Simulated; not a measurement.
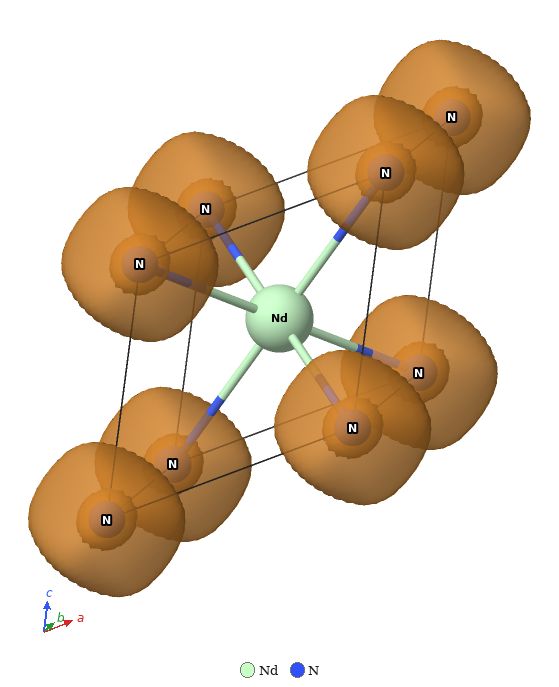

The picture shows: NdN. Isosurface of the ELF at 0.65 (orange), seen slightly off an axis. Core shells and regions of very low density are left out. Sticks mark near contacts.

Space group Fm-3m; computed pressure about −10 GPa in this cell; the SCF solution may not be the lowest one; no Hubbard U on the f states.

The calculation used Kohn-Sham DFT of a periodic cell, PBEsol, spin-orbit coupling, built-in PAW.

### Where are the electrons localised?

The surface consists of one region wrapped around N (its valence shell), counted in one cell of 2 atoms. Any copies at cell faces, edges or corners count once.

Values along the shortest contacts:
Nd–N (2.57 Å): the ELF peaks at about 0.80 in the valence shell of N, 0.7 Å from its nucleus, and drops to about 0.15 between the two atoms; no localised pair shows between them.

Time and hardware: the PBEsol band structure with spin-orbit coupling behind this (2 atoms in its input) took 43 s (wall time) on 2 threads of Intel Xeon Platinum 8259CL (Skylake/Cascade Lake), with a peak memory of 0.6 GiB. The host was shared, and the program was a development build.
